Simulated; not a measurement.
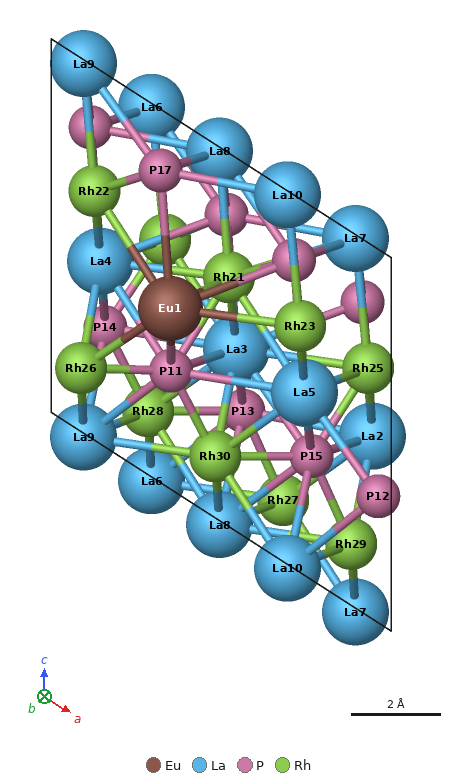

**Figure 1.** The input geometry (ball-and-stick view of the cell of the calculation, along the b axis; atoms are numbered from 1 in the order of the input). An atom can appear more than once, as a periodic image.

Single-point calculation of La$_{9}$EuRh$_{10}$P$_{10}$ (part 1 of 2)

The run: single-point calculation of La$_{9}$EuRh$_{10}$P$_{10}$ (defect cell, 30 atoms in the cell). Method and program: DFT PBEsol, scalar-relativistic, plane waves, PAW, spin-polarised.

The structure derives from a Materials Project entry. It belongs to a series of runs on one base structure; here: search for the state of the open shells. Figures and captions count atoms from 1; the log counts them from 0 in places.

### Input
```yaml
crystal:
  lattice:
    - [-8.1931623771, -4.0965811886, 0.0]
    - [-4.0965811886, 8.1931623771, 0.0]
    - [6.1448717828, -2.0482905943, -7.1188212499]
  atoms:
    - { symbol: Eu, position: [0.3505158481, 0.0400621691, 0.4838090144], spin: 6.0 }
    - { symbol: La, position: [0.9448004064, 0.8448004064, 0.4896008128] }
    - { symbol: La, position: [0.5448004064, 0.6448004064, 0.4896008128] }
    - { symbol: La, position: [0.1448004064, 0.4448004064, 0.4896008128] }
    - { symbol: La, position: [0.7448004064, 0.2448004064, 0.4896008128] }
    - { symbol: La, position: [0.2948004064, 0.8948004064, 0.9896008128] }
    - { symbol: La, position: [0.8948004064, 0.6948004064, 0.9896008128] }
    - { symbol: La, position: [0.4948004064, 0.4948004064, 0.9896008128] }
    - { symbol: La, position: [0.0948004064, 0.2948004064, 0.9896008128] }
    - { symbol: La, position: [0.6948004064, 0.0948004064, 0.9896008128] }
    - { symbol: P, position: [0.3523631901, 0.2573617259, 0.3179513299] }
    - { symbol: P, position: [0.9619666926, 0.0700462326, 0.3388140439] }
    - { symbol: P, position: [0.5648716311, 0.8630728233, 0.3350822358] }
    - { symbol: P, position: [0.1590626864, 0.6649103119, 0.3208425954] }
    - { symbol: P, position: [0.765651527, 0.465651527, 0.331303054] }
    - { symbol: P, position: [0.7141170203, 0.3154341856, 0.8256072461] }
    - { symbol: P, position: [0.3214073379, 0.1213554454, 0.8358998135] }
    - { symbol: P, position: [0.915651527, 0.915651527, 0.831303054] }
    - { symbol: P, position: [0.515651527, 0.715651527, 0.831303054] }
    - { symbol: P, position: [0.115651527, 0.515651527, 0.831303054] }
    - { symbol: Rh, position: [0.5228510057, 0.4328196139, 0.6681189942] }
    - { symbol: Rh, position: [0.1269690395, 0.2294215501, 0.6673306196] }
    - { symbol: Rh, position: [0.7321288839, 0.0316890702, 0.6602694896] }
    - { symbol: Rh, position: [0.334942875, 0.8252286547, 0.6588452964] }
    - { symbol: Rh, position: [0.9323480666, 0.6323480666, 0.6646961332] }
    - { symbol: Rh, position: [0.0876613858, 0.081055936, 0.1700761456] }
    - { symbol: Rh, position: [0.6823480666, 0.8823480666, 0.1646961332] }
    - { symbol: Rh, position: [0.2849269589, 0.6866985595, 0.1700945017] }
    - { symbol: Rh, position: [0.8823480666, 0.4823480666, 0.1646961332] }
    - { symbol: Rh, position: [0.4823480666, 0.2823480666, 0.1646961332] }
basis:
  ecutwfc: 420
  xc_grid: 2
kpoints:
  mp_grid: { grid: [1, 1, 1], shift: [0.0, 0.0, 0.0] }
hamiltonian:
  xc: pbesol
scf:
  occupations: { method: gaussian, width: 0.05 }
output:
  forces: true
  stress: false
  eigenvalues: true
  populations: true
  hubbard: { sites: [{ species: Eu, l: f }] }
magnetization:
  spin_polarized: true
```

Command:
```bash
dft run input.yaml --threads 8 --pin off --max-ram 14336MiB --backend cpu --events-out ev --progress --plain --runs-dir out
```

### Output
```
Warning: where an SCF of this run starts from atoms to list the orders of its open shells, Eu (site 0, from 0) starts with 6.32 μB on its 4f shell, in the place of the 6.00 μB that the deck gives it: an open f shell starts with all that it can hold by Hund's first rule. To start from spheres of the given moment, type scf.initial_density.shell_occupations: []
Eu: projections on atomic orbitals take those of the free atom [Kr 4d10] 4f7 5s2 5p6 5d0 6s2, of charge +0.00 (hamiltonian.pseudopotentials.projection_atoms); the dataset's partial waves leave at most 1.0e-3 of an orbital's norm unspanned inside its sphere
La: projections on atomic orbitals take those of the free atom [Kr 4d10] 4f0 5s2 5p6 5d1 6s2, of charge +0.00 (hamiltonian.pseudopotentials.projection_atoms); the dataset's partial waves leave at most 1.9e-5 of an orbital's norm unspanned inside its sphere
Engine: dft, aarch64-unknown-linux-gnu
Pseudopotentials: kind: paw
Pseudopotential: Eu, paw, valence charge 17, recommended cutoff 420 eV (normal), Eu.paw
Pseudopotential: La, paw, valence charge 11, recommended cutoff 420 eV (normal), La.paw
Pseudopotential: P, paw, valence charge 5, recommended cutoff 420 eV (normal), P.paw
Pseudopotential: Rh, paw, valence charge 17, recommended cutoff 420 eV (normal), Rh.paw
Functional definition: PBEsol
  exchange = pbesol_x
  correlation = pbesol_c
Crystal: 30 atoms, lattice volume = 597.339 Å³
Basis set: ecut = 420 eV, 11627 PW (Γ), exchange–correlation on 128×128×144 points (8 copies of the dense FFT grid, shifted against one another)
Bands: 206, of which v1, the nominal top of the filled ones, is band 168 counted from 1 (167 counted from 0)
Symmetry: 1 space group operations
Space group: P1 (ITA 1), of the structure as read, at distance tolerance 8.4e-5 Å
Magnetic group: BNS 1.1 (UNI 1), of the structure as read, at distance tolerance 8.4e-5 Å
k-points: 1
Non-local potential: Eu, projectors of the file, l = 0: 3, l = 1: 2, l = 2: 2, l = 3: 3
Non-local potential: La, projectors of the file, l = 0: 3, l = 1: 2, l = 2: 2, l = 3: 3
Non-local potential: P, projectors of the file, l = 0: 2, l = 1: 2, l = 2: 2
Non-local potential: Rh, projectors of the file, l = 0: 3, l = 1: 2, l = 2: 2, l = 3: 1
PAW form: soft (Blöchl's): semilocal exchange-correlation on the pseudo side does not see the compensation charge
PAW frozen core: Eu, regenerated for the run's functional, and the local potential with it (the file was generated under x = pbe(κ = 0.804, μ = 0.2195149727645171), c = pbe(β = 0.06672455060314922))
PAW frozen core: La, regenerated for the run's functional, and the local potential with it (the file was generated under x = pbe(κ = 0.804, μ = 0.2195149727645171), c = pbe(β = 0.06672455060314922))
PAW frozen core: P, regenerated for the run's functional, and the local potential with it (the file was generated under x = pbe(κ = 0.804, μ = 0.2195149727645171), c = pbe(β = 0.06672455060314922))
PAW frozen core: Rh, regenerated for the run's functional, and the local potential with it (the file was generated under x = pbe(κ = 0.804, μ = 0.2195149727645171), c = pbe(β = 0.06672455060314922))
PAW one-centre angular grid: Eu, 590 points (default); XC on 64 Gauss nodes
PAW one-centre angular grid: La, 590 points (default); XC on 64 Gauss nodes
PAW one-centre angular grid: P, 110 points (default); XC on 64 Gauss nodes
PAW one-centre angular grid: Rh, 590 points (default); XC on 64 Gauss nodes
Initial density: superposition of atomic densities (chi_scale 0.1, normalization cell, long waves kept (reshape's long-wave potential 0.04 eV rms))
Starting moments: Σ|m| = 6 μB on 1 of 30 sites
Initial wavefunctions: pseudopotential atomic-orbital guess
Functional: x = pbesol(κ = 0.804, μ = 0.12345679012345678), c = pbesol(β = 0.046)
SCF iter   1: F=—  HF=-135017.458055 eV  |F-HF|=—  |Δ(HF+E_count)|=         —  Δρ=1.50e-1 (↑1.50e-1 ↓1.50e-1)  dr2=1.08e3  dr2_m=1.14e-1  M=6.745 μB ∫|m|=6.950 μB  β_m=0.30  ethr=3.10e-3  ⟨swp⟩=7.5  Hψ=1638  notcnv=0
Mixer restart at iter 1: flushing history
preconditioner: auto → Kerker (q_TF=auto, 2.479 Å⁻¹)  [metal: Δε(μ)=0.005 eV  Ē_g=7.550 eV  σ=0.050 eV  W_gap=0.06  n_scr=152 (ndim 8)  ℏωp=23.3 eV  f_vac=0.000  D(μ)=95.04/eV (n_scr^D=1532)]
spin=Collinear: Kerker preconditioning applied to the charge; magnetization (m = ρ↑ − ρ↓) channel mixes plain (no charge-response kernel on spin).
SCF iter   2: F=—  HF=-134942.938525 eV  |F-HF|=—  |Δ(HF+E_count)|=    7.45e1  Δρ=2.79e-2 (↑2.74e-2 ↓2.79e-2)  dr2=2.23e1  dr2_m=4.83e-2  M=6.398 μB ∫|m|=6.790 μB  β_m=0.28  ethr=3.10e-3  ⟨swp⟩=10.0  Hψ=2201  notcnv=0  defer=46
SCF iter   3: F=—  HF=-134941.204984 eV  |F-HF|=—  |Δ(HF+E_count)|=         —  Δρ=1.84e-2 (↑1.81e-2 ↓1.84e-2)  dr2=9.97e0  dr2_m=3.80e-2  M=6.481 μB ∫|m|=6.868 μB  β_m=0.28  ethr=3.10e-3  ⟨swp⟩=4.5  Hψ=822  notcnv=0  defer=53
Mixer restart at iter 3: flushing history
SCF iter   4: F=—  HF=-134940.453486 eV  |F-HF|=—  |Δ(HF+E_count)|=   7.51e-1  Δρ=1.31e-2 (↑1.30e-2 ↓1.31e-2)  dr2=5.60e0  dr2_m=2.61e-2  M=6.500 μB ∫|m|=6.926 μB  β_m=0.57  ethr=2.97e-3  ⟨swp⟩=2.5  Hψ=431  notcnv=0  defer=53
SCF iter   5: F=—  HF=-134939.573245 eV  |F-HF|=—  |Δ(HF+E_count)|=   8.80e-1  Δρ=3.83e-3 (↑3.83e-3 ↓3.53e-3)  dr2=5.41e-1  dr2_m=8.78e-3  M=6.548 μB ∫|m|=7.148 μB  β_m=0.59  ethr=1.67e-3  ⟨swp⟩=4.5  Hψ=736  notcnv=0  defer=50
SCF iter   6: F=—  HF=-134939.588105 eV  |F-HF|=—  |Δ(HF+E_count)|=   1.49e-2  Δρ=3.07e-3 (↑3.07e-3 ↓2.11e-3)  dr2=2.69e-1  dr2_m=6.94e-3  M=6.697 μB ∫|m|=7.293 μB  β_m=0.68  ethr=1.61e-4  ⟨swp⟩=4.5  Hψ=699  notcnv=0  defer=53
SCF iter   7: F=—  HF=-134939.652592 eV  |F-HF|=—  |Δ(HF+E_count)|=   6.45e-2  Δρ=2.52e-3 (↑2.52e-3 ↓1.88e-3)  dr2=1.56e-1  dr2_m=4.47e-3  M=6.663 μB ∫|m|=7.412 μB  β_m=0.65  ethr=8.00e-5  ⟨swp⟩=5.0  Hψ=794  notcnv=0  defer=52
SCF iter   8: F=—  HF=-134939.682037 eV  |F-HF|=—  |Δ(HF+E_count)|=   2.94e-2  Δρ=1.40e-3 (↑1.40e-3 ↓7.00e-4)  dr2=3.66e-2  dr2_m=1.91e-3  M=6.711 μB ∫|m|=7.489 μB  β_m=0.83  ethr=4.63e-5  ⟨swp⟩=5.5  Hψ=749  notcnv=0  defer=46
SCF iter   9: F=—  HF=-134939.701015 eV  |F-HF|=—  |Δ(HF+E_count)|=   1.90e-2  Δρ=1.32e-3 (↑1.32e-3 ↓1.27e-3)  dr2=6.61e-2  dr2_m=7.71e-4  M=6.647 μB ∫|m|=7.562 μB  β_m=0.71  ethr=1.09e-5  ⟨swp⟩=3.0  Hψ=829  notcnv=0  defer=46
SCF iter  10: F=—  HF=-134939.700548 eV  |F-HF|=—  |Δ(HF+E_count)|=   4.67e-4  Δρ=5.49e-4 (↑5.49e-4 ↓3.78e-4)  dr2=8.23e-3  dr2_m=1.30e-4  M=6.605 μB ∫|m|=7.614 μB  β_m=0.80  ethr=1.09e-5  ⟨swp⟩=3.0  Hψ=767  notcnv=0  defer=46
SCF iter  11: F=—  HF=-134939.699684 eV  |F-HF|=—  |Δ(HF+E_count)|=   8.63e-4  Δρ=3.19e-4 (↑2.07e-4 ↓3.19e-4)  dr2=1.46e-3  dr2_m=1.48e-4  M=6.533 μB ∫|m|=7.629 μB  β_m=0.90  ethr=2.45e-6  ⟨swp⟩=2.5  Hψ=713  notcnv=0  defer=46
SCF iter  12: F=—  HF=-134939.700017 eV  |F-HF|=—  |Δ(HF+E_count)|=   3.32e-4  Δρ=3.15e-4 (↑2.52e-4 ↓3.15e-4)  dr2=2.37e-3  dr2_m=1.55e-4  M=6.453 μB ∫|m|=7.651 μB  β_m=0.78  ethr=4.35e-7  ⟨swp⟩=2.0  Hψ=735  notcnv=0  defer=46
SCF iter  13: F=—  HF=-134939.699948 eV  |F-HF|=—  |Δ(HF+E_count)|=   6.85e-5  Δρ=1.64e-4 (↑1.64e-4 ↓1.56e-4)  dr2=8.99e-5  dr2_m=1.28e-4  M=6.415 μB ∫|m|=7.668 μB  β_m=0.89  ethr=4.35e-7  ⟨swp⟩=2.0  Hψ=717  notcnv=0  defer=46
SCF iter  14: F=—  HF=-134939.700158 eV  |F-HF|=—  |Δ(HF+E_count)|=   2.10e-4  Δρ=1.67e-4 (↑1.67e-4 ↓1.66e-4)  dr2=2.27e-4  dr2_m=1.21e-4  M=6.306 μB ∫|m|=7.718 μB  β_m=0.89  ethr=2.68e-8  ⟨swp⟩=3.0  Hψ=749  notcnv=0  defer=46
SCF iter  15: F=—  HF=-134939.700345 eV  |F-HF|=—  |Δ(HF+E_count)|=   1.87e-4  Δρ=1.67e-4 (↑1.63e-4 ↓1.67e-4)  dr2=3.46e-4  dr2_m=1.02e-4  M=6.211 μB ∫|m|=7.765 μB  β_m=0.55  ethr=2.68e-8  ⟨swp⟩=3.0  Hψ=811  notcnv=0  defer=46
SCF iter  16: F=—  HF=-134939.700524 eV  |F-HF|=—  |Δ(HF+E_count)|=   1.79e-4  Δρ=1.34e-4 (↑1.30e-4 ↓1.34e-4)  dr2=1.42e-4  dr2_m=7.48e-5  M=6.101 μB ∫|m|=7.827 μB  β_m=0.49  ethr=2.68e-8  ⟨swp⟩=3.0  Hψ=788  notcnv=0  defer=46
SCF iter  17: F=—  HF=-134939.700715 eV  |F-HF|=—  |Δ(HF+E_count)|=   1.91e-4  Δρ=1.29e-4 (↑1.29e-4 ↓9.33e-5)  dr2=6.17e-5  dr2_m=5.91e-5  M=5.957 μB ∫|m|=7.916 μB  β_m=0.93  ethr=2.68e-8  ⟨swp⟩=3.0  Hψ=899  notcnv=0  defer=46
SCF iter  18: F=—  HF=-134939.700844 eV  |F-HF|=—  |Δ(HF+E_count)|=   1.30e-4  Δρ=7.89e-5 (↑7.89e-5 ↓7.88e-5)  dr2=5.54e-5  dr2_m=2.54e-5  M=5.811 μB ∫|m|=8.006 μB  β_m=0.97  ethr=1.84e-8  ⟨swp⟩=3.5  Hψ=774  notcnv=0  defer=46
SCF iter  19: F=—  HF=-134939.700959 eV  |F-HF|=—  |Δ(HF+E_count)|=   1.14e-4  Δρ=8.90e-5 (↑8.71e-5 ↓8.90e-5)  dr2=2.41e-4  dr2_m=1.28e-5  M=5.670 μB ∫|m|=8.106 μB  β_m=0.55  ethr=1.65e-8  ⟨swp⟩=3.0  Hψ=794  notcnv=0  defer=46  recentre
SCF iter  20: F=—  HF=-134939.700921 eV  |F-HF|=—  |Δ(HF+E_count)|=   3.79e-5  Δρ=5.57e-5 (↑5.57e-5 ↓4.92e-5)  dr2=3.10e-5  dr2_m=1.13e-5  M=5.718 μB ∫|m|=8.068 μB  β_m=0.77  ethr=1.65e-8  ⟨swp⟩=3.0  Hψ=736  notcnv=0  defer=46
SCF iter  21: F=—  HF=-134939.700974 eV  |F-HF|=—  |Δ(HF+E_count)|=   5.34e-5  Δρ=4.24e-5 (↑3.14e-5 ↓4.24e-5)  dr2=2.47e-5  dr2_m=2.88e-6  M=5.560 μB ∫|m|=8.185 μB  β_m=0.71  ethr=9.22e-9  ⟨swp⟩=4.0  Hψ=857  notcnv=0  defer=46
SCF iter  22: F=—  HF=-134939.700974 eV  |F-HF|=—  |Δ(HF+E_count)|=   2.29e-7  Δρ=2.64e-5 (↑1.67e-5 ↓2.64e-5)  dr2=7.00e-6  dr2_m=1.61e-6  M=5.550 μB ∫|m|=8.190 μB  β_m=0.85  ethr=7.34e-9  ⟨swp⟩=2.0  Hψ=546  notcnv=0  defer=46
SCF iter  23: F=—  HF=-134939.700976 eV  |F-HF|=—  |Δ(HF+E_count)|=   2.00e-6  Δρ=1.64e-5 (↑1.64e-5 ↓1.40e-5)  dr2=5.83e-6  dr2_m=3.71e-7  M=5.564 μB ∫|m|=8.178 μB  β_m=0.74  ethr=2.08e-9  ⟨swp⟩=2.5  Hψ=724  notcnv=0  defer=46
SCF iter  24: F=—  HF=-134939.700976 eV  |F-HF|=—  |Δ(HF+E_count)|=   3.37e-7  Δρ=1.40e-5 (↑1.40e-5 ↓9.33e-6)  dr2=1.99e-6  dr2_m=2.23e-7  M=5.573 μB ∫|m|=8.169 μB  β_m=0.87  ethr=1.74e-9  ⟨swp⟩=2.0  Hψ=708  notcnv=0  defer=46
SCF iter  25: F=—  HF=-134939.700976 eV  |F-HF|=—  |Δ(HF+E_count)|=   4.20e-7  Δρ=7.63e-6 (↑7.63e-6 ↓5.13e-6)  dr2=9.18e-7  dr2_m=8.69e-8  M=5.565 μB ∫|m|=8.175 μB  β_m=0.94  ethr=5.91e-10  ⟨swp⟩=2.0  Hψ=701  notcnv=0  defer=46
SCF iter  26: F=—  HF=-134939.700976 eV  |F-HF|=—  |Δ(HF+E_count)|=   1.88e-7  Δρ=3.16e-6 (↑2.95e-6 ↓3.16e-6)  dr2=1.21e-7  dr2_m=2.73e-8  M=5.556 μB ∫|m|=8.182 μB  β_m=0.93  ethr=2.73e-10  ⟨swp⟩=2.5  Hψ=691  notcnv=0  defer=46
SCF iter  27: F=—  HF=-134939.700976 eV  |F-HF|=—  |Δ(HF+E_count)|=   3.67e-8  Δρ=2.51e-6 (↑2.20e-6 ↓2.51e-6)  dr2=1.55e-7  dr2_m=1.08e-8  M=5.556 μB ∫|m|=8.181 μB  β_m=0.86  ethr=3.61e-11  ⟨swp⟩=2.5  Hψ=747  notcnv=0  defer=46
SCF iter  28: F=—  HF=-134939.700976 eV  |F-HF|=—  |Δ(HF+E_count)|=   8.73e-9  Δρ=1.49e-6 (↑1.49e-6 ↓1.24e-6)  dr2=3.76e-8  dr2_m=4.83e-9  M=5.557 μB ∫|m|=8.181 μB  β_m=0.75  ethr=3.61e-11  ⟨swp⟩=2.0  Hψ=721  notcnv=0  defer=46
SCF iter  29: F=-134939.700976 eV  HF=-134939.700976 eV  |F-HF|=3.83e-8  |Δ(HF+E_count)|=   1.80e-9  Δρ=2.08e-6 (↑2.08e-6 ↓6.02e-7)  dr2=3.71e-8  dr2_m=6.93e-9  M=5.556 μB ∫|m|=8.181 μB  ethr=1.12e-11  ⟨swp⟩=26.0  Hψ=3281  notcnv=0
SCF 1 converged in 29 iterations: F = -134939.700976 eV  dr2 = 3.71e-8
  greatest PAW one-centre occupation: 1.000 electrons in one spin orbital (limit 2), on the Eu atom at site 0 (counted from 0), in its partial waves of l = 0
```

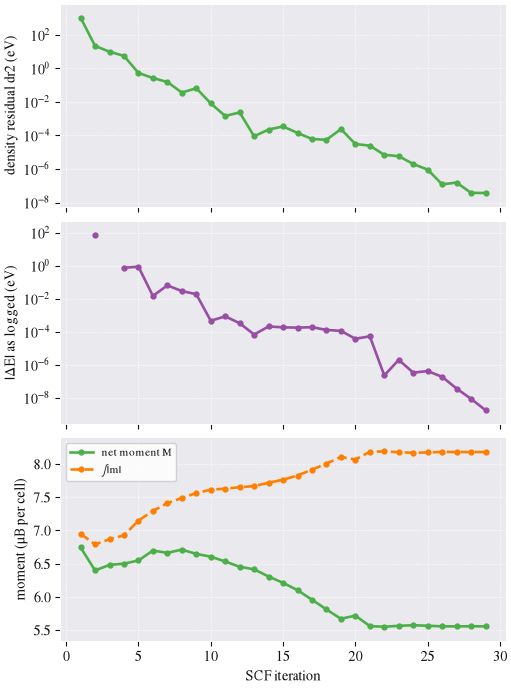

**Figure 2.** Convergence of the self-consistent field: density residual dr2, size of the energy change and magnetic moment against the SCF iteration. The residual falls unevenly and jumps up by a factor of two or more 2 times on the way down. The net moment goes from 6.7 to 5.6 μB per cell.

```
SCF converged after 29 iterations
Magnetization: 5.5562 μB (170.7781 up, 165.2219 down)
Absolute magnetization: 8.1823 μB (∫|ρ↑−ρ↓|, with the PAW one-centre terms)
Spin contamination: 1.5463 ħ² per cell (⟨S²⟩ above its minimum at these occupations)
Per-site moments (μB) at R_I (Å): [(6.567022462940852, 1.2324468593222835), (-0.012377904969505008, 1.268410707037806), (-0.014294581948933691, 1.260218254753764), (-0.013642405214099412, 1.2696155560619606), (-0.009378490039572874, 1.2486280147886617), (-0.019507047081926753, 1.2744299560760763), (-0.020381538180062567, 1.2744299560671917), (-0.014234150316068518, 1.240707565387836), (-0.00784887881002206, 1.2490017623881664), (-0.016913748803528764, 1.2696195738687825), (-0.009167674112223885, 0.9261563787509294), (-0.012232567495552795, 0.9648739720037516), (-0.016807104886737024, 0.955350512581469), (-0.0109356831481294, 0.9533916016059443), (-0.006950406072890737, 0.97634461398792), (-0.02878481608697693, 0.9715296206118442), (-0.029778447450530727, 0.9656890401753248), (-0.01293712772830939, 0.9763446139879206), (-0.025354229037289622, 0.9593774422330392), (-0.012182314093081617, 0.9755773911651929), (-0.07707431440477568, 0.9593774422330392), (-0.07097743330316213, 0.9648739720037516), (-0.06303839655284352, 0.955350512581469), (-0.08372682569744144, 0.9650523050553602), (-0.031668934573253274, 0.9763446139879206), (-0.03623542962053521, 0.9261563787509294), (-0.06018707131601438, 0.9671844992129297), (-0.03932370238740177, 0.9533916016059443), (-0.04356037263475233, 0.9641106885155095), (-0.04843160743981693, 0.9656890401753248)]
Free energy (F): -134939.700976 eV
Harris-Foulkes:  -134939.700976 eV  (|F-HF|=3.83e-8)
Internal energy: -134939.644402 eV  (E = F + TS)
E sigma→0 (E₀):  -134939.672689 eV
Entropy (-TS):   -0.056574 eV (-1.886 meV/atom)
Fermi energy:    14.512877 eV
--- Per-component energies (eV) ---
  E_band       = -1756.563034
  E_kinetic    = 8591.700649
  E_local      = -29141.957484  (includes V_loc(G=0)·N_el)
  E_nonlocal   = 5261.842519
  E_hartree    = 11052.722904
  E_xc         = -4266.016224
  E_vxc        = -4952.079041  (∫ρ·V_xc dr)
  E_paw        = -95038.306790  (= ΣΔE_a)
  E_vpaw       = -3621.517175  (= ΣTr[D̂ρ^β])
  E_aug_tail   = 0.008406  (compensation charges beyond the density's cutoff)
  E_ewald      = -31404.973756
  E_core_change = 5.335374  (= ΣΔE_core)
  E_smearing   = -0.056574  (= −TS)
  E_closure    = -0.000000  (closes the sum)
  Σ components = -134939.700976   (vs F -134939.700976, Δ=0.00e0)
```

Timing: the PBEsol single point behind this (30 atoms in its input) took 12 s (wall time) on 8 threads of Arm Neoverse V2, with a peak memory of 1.2 GiB. The host was shared, and the program was a development build.
